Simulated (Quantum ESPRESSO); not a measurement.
# The band structure of RbBr

RbBr, cubic, space group Fm3̄m (No. 225), a = 6.854 Å. The bands below were taken from a PBEsol calculation by Quantum ESPRESSO (a plane-wave cutoff of 544 eV and 8 × 8 × 8 k-points). Zero is the top of the valence band.

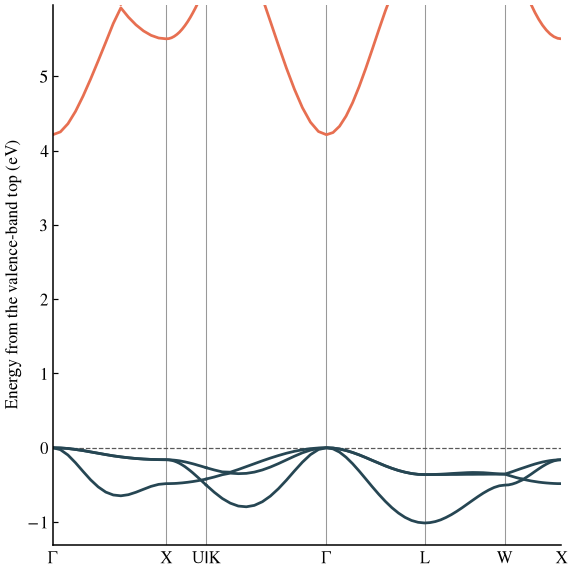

Both band edges lie at Γ on this path. The gap is 4.21 eV and direct on this path, to within 0.01 eV. The uppermost set of filled bands, three in number, spans 1.0 eV on these lines. PBEsol as a rule gives too small a gap, so the measured one is probably larger. The run leaves out spin–orbit coupling, which splits some of these bands by up to a few tenths of an eV.

```
point  highest filled (eV)  lowest empty (eV)  difference (eV)
    Γ                 0.00               4.21             4.21
    X                −0.16               5.51             5.67
    U                −0.27               6.24             6.51
    K                −0.27               6.24             6.51
    L                −0.36               6.67             7.03
    W                −0.35               6.98             7.33
```

Some of these levels lie outside the frame of the plot.

Wall times in the study that this comes from, which may hold more runs than are used here (Quantum ESPRESSO's pw.x, PBEsol, RbBr, 2 atoms, cutoff 544.2 eV), all on 4 MPI ranks of AMD EPYC 9B45 (Zen 5), shared host:

| run | k-mesh | wall time |
| --- | --- | --- |
| SCF | 8×8×8 | 4.3 s |
| bands at fixed density | – | 8.7 s |

Each time is that of one step. Some steps read the files of earlier runs, which need not all be listed here.

[This study's Quantum ESPRESSO runs used version 7.5.]
